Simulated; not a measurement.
## Geometry relaxation, with input and output: MoS2 (part 1 of 4)

MoS2 (slab, 3 atoms in the cell), computed with DFT PBE+D3(BJ), scalar-relativistic, plane waves, PAW, spin-polarised.

The structure derives from a Materials Project entry. It belongs to a series of runs on one base structure; here: sheet relaxed with its cell in the plane. Figures and captions count atoms from 1; the log counts them from 0 in places.

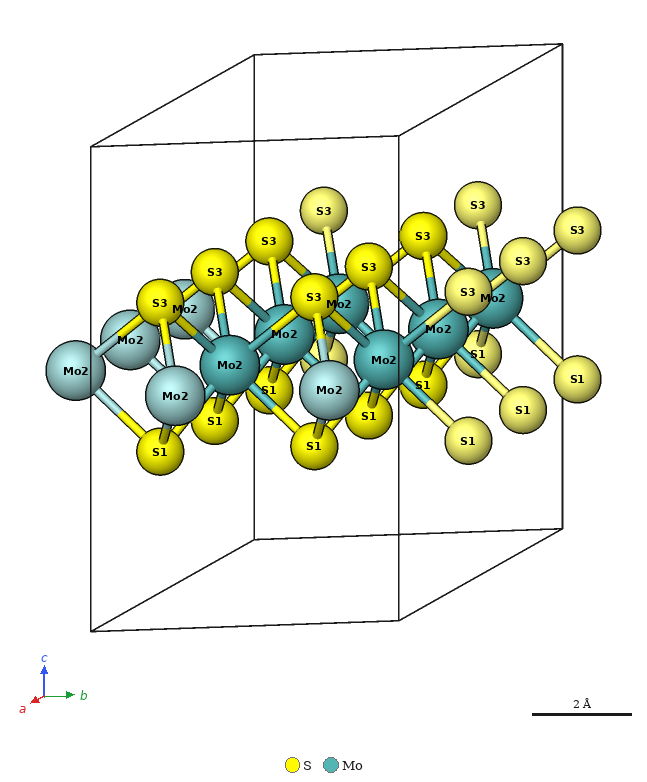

*The input geometry (ball-and-stick view of the 3 × 2 repeat of the cell, with the vacuum cut short, seen slightly off an axis; neighbours outside the cell are drawn fainter; atoms are numbered from 1 in the order of the input). An atom can appear more than once, as a periodic image.*

Near neighbours in the periodic cell (some may lie outside the picture): S has 3 Mo at 2.41 Å; Mo has 6 S at 2.41 Å.

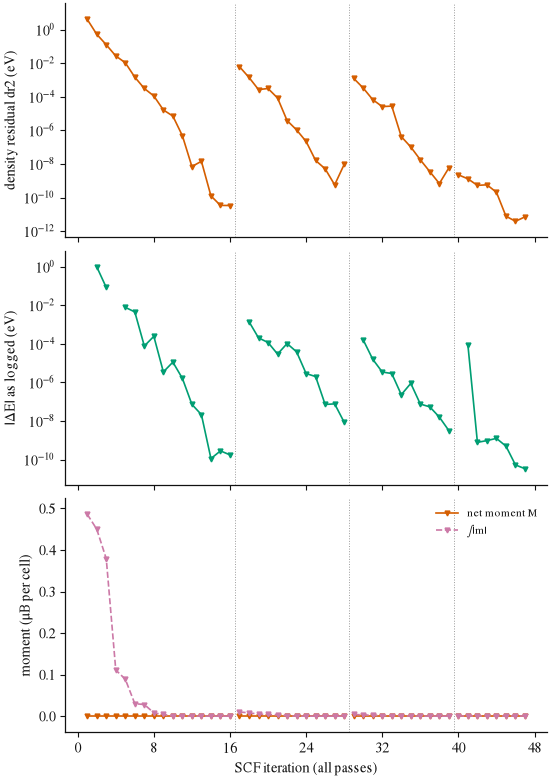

*Convergence of the self-consistent field: density residual dr2, size of the energy change and magnetic moment against the SCF iteration. The dotted lines part the SCF passes of the relaxation: geometry steps, rejected trials and re-solves on a re-selected basis.*

The passes take 16, 12, 11 and 8 iterations. The net moment stays at 0.0 μB per cell, and ∫|m| falls to zero.

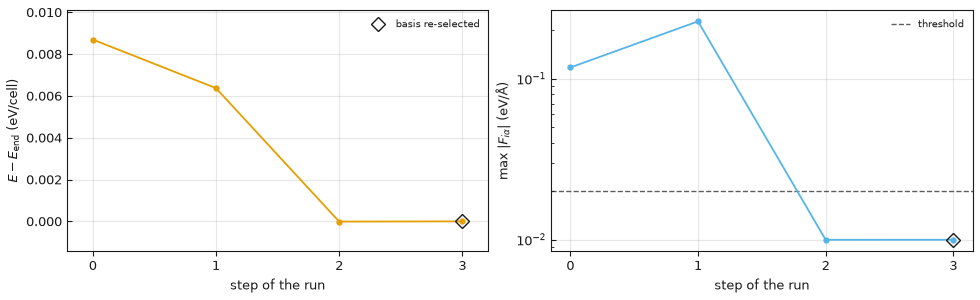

*Progress of the relaxation, step by step (the first geometry is step 0 here and step 1 in the log).*

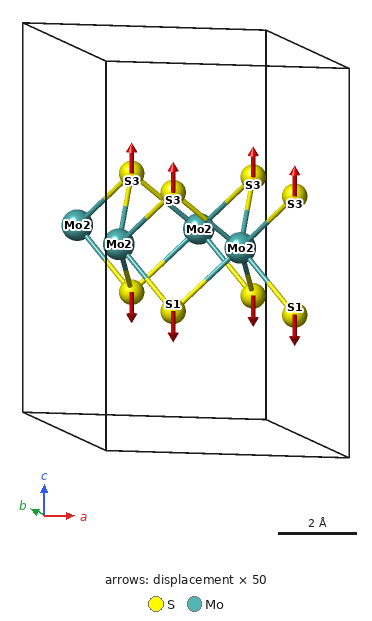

*The starting structure with the displacements (without the part carried along by the change of the cell) as red arrows, magnified 50 times (ball-and-stick view of the 2 × 2 repeat of the cell, with the vacuum cut short, seen slightly off an axis).*

Over 2 geometry steps the energy falls by 8.7 meV per cell of the calculation. Largest force component: 0.12 eV/Å at the start, 0.01 eV/Å at the end. The largest moves relative to the cell, 0.016 Å, are those of S1 and S3. Mo stays in place. In the plane the drawn cell goes a 6.367 → 6.309 Å (−0.9 %), b 6.367 → 6.309 Å (−0.9 %). A last SCF at the same geometry on a re-selected plane-wave basis shifts the energy by +0.0 meV per cell of the calculation. (Atoms are counted from 1 in the order of the input.)

The input that produced these results follows, with the program's output.

## Input
```yaml
crystal:
  lattice:
    - [3.18371895, 0.0, 0.0]
    - [-1.59185947, 2.75718149, 0.0]
    - [0.0, 0.0, 23.1030829808]
  atoms:
    - { symbol: S, position: [0.66666667, 0.33333334, 0.4328426647] }
    - { symbol: Mo, position: [0.33333333, 0.66666666, 0.499988034], spin: 1.0 }
    - { symbol: S, position: [0.66666667, 0.33333334, 0.5671573353] }
basis:
  ecutwfc: 600.0
  fft_grid_basis: typed
kpoints:
  mp_grid: { grid: [12, 12, 1] }
hamiltonian:
  xc: pbe
  dispersion: d3bj
  pseudopotentials: { kind: paw }
scf:
  occupations: { method: gaussian, width: 0.05 }
output:
  forces: true
  eigenvalues: true
  populations: true
  stress: true
efield:
  axis: 3
  dipole_correction: true
  ramp_width: 0.04
magnetization:
  spin_polarized: true
relax:
  adjacent_minimum: "off"
  f_tol: 0.02
  max_steps: 60
  cell: { fix: [c, alpha, beta], stress_tol: 0.05 }
```

Launch command:
```bash
dft run input.yaml --threads 4 --pin off --max-ram 8847MiB --backend cpu --events-out ev --progress --plain --runs-dir out
```

## What the program printed
```
Engine: dft, aarch64-unknown-linux-gnu
Pseudopotentials: kind: paw
Pseudopotential: S, paw, valence charge 6, recommended cutoff 420 eV (normal), S.paw
Pseudopotential: Mo, paw, valence charge 14, recommended cutoff 420 eV (normal), Mo.paw
Functional definition: PBE
  parameter kappa = 0.804
  parameter beta = 0.06672455060314922
  exchange = pbe_x(kappa = kappa, mu = beta*pi^2/3)
  correlation = pbe_c(beta = beta)
Crystal: 3 atoms, lattice volume = 202.801 Å³
Basis set: ecut = 600 eV, 6753 PW (Γ), exchange–correlation on 54×54×384 points (8 copies of the dense FFT grid, shifted against one another)
Bands: 18, of which v1, the nominal top of the filled ones, is band 13 counted from 1 (12 counted from 0)
Symmetry: 6 space group operations
k-points: 19 of 144 (time reversal used)
Non-local potential: S, projectors of the file, l = 0: 2, l = 1: 2, l = 2: 2
Non-local potential: Mo, projectors of the file, l = 0: 3, l = 1: 2, l = 2: 2, l = 3: 1
PAW form: soft (Blöchl's): semilocal exchange-correlation on the pseudo side does not see the compensation charge
PAW one-centre angular grid: S, 110 points (default); XC on 64 Gauss nodes
PAW one-centre angular grid: Mo, 590 points (default); XC on 64 Gauss nodes
Initial density: superposition of atomic densities (neutral atoms: chi_scale 0, normalization atom)
Starting moments: Σ|m| = 1 μB on 1 of 3 sites
Initial wavefunctions: pseudopotential atomic-orbital guess
Functional: x = pbe(κ = 0.804, μ = 0.2195149727645171), c = pbe(β = 0.06672455060314922)
```

Timing: the run behind this (3 atoms in its input) took 30 s of wall time on 4 threads of Arm Neoverse V2, with a peak memory of 0.73 GiB. The host was shared with other jobs. The program was a development build.
